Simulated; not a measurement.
# GaN: how pressure changes the gap

GaN, cubic, space group F4̄3m (No. 216); a = 4.455 Å. The cell was relaxed at a row of set volumes; bands by the unnamed code with LDA.

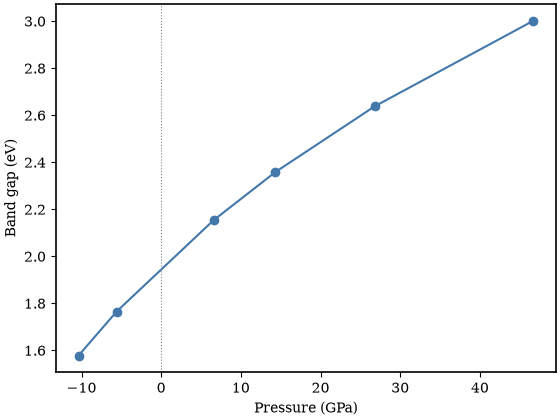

Near zero pressure the gap widens by about 32 meV/GPa. At 46.7 GPa it has come to 3.00 eV. The curve flattens towards high pressure. Negative pressure stands for a crystal that is stretched. The gap itself is probably too small, as LDA gaps mostly are. GaN usually takes another structure.

Values given without a source come from calculations.

Wall times in the study that this comes from, which may hold more runs than are used here (unnamed code, LDA, GaN, 2 atoms, cutoff 420 eV), all on 4 threads of Intel Xeon 6975P-C (Granite Rapids), shared host:

| run | k-mesh | dense mesh | runs | wall time |
| --- | --- | --- | --- | --- |
| SCF | 8×8×8 | – | 1 | 0.26 s |
| cell relaxation | 10×10×10 | – | 2 | 0.57 to 3 s each |
| SCF | 10×10×10 | – | 6 | 0.3 to 0.39 s each |
| SCF, dense-mesh levels and bands, from a saved state | 10×10×10 | 18×18×18 | 4 | 0.94 to 0.98 s each |
| SCF and states at listed k-points, from a saved state | 10×10×10 | – | 6 | 0.64 to 0.77 s each |
| SCF, dense-mesh levels and bands, from a saved state | 10×10×10 | 20×20×20 | 2 | 1 to 1.1 s each |
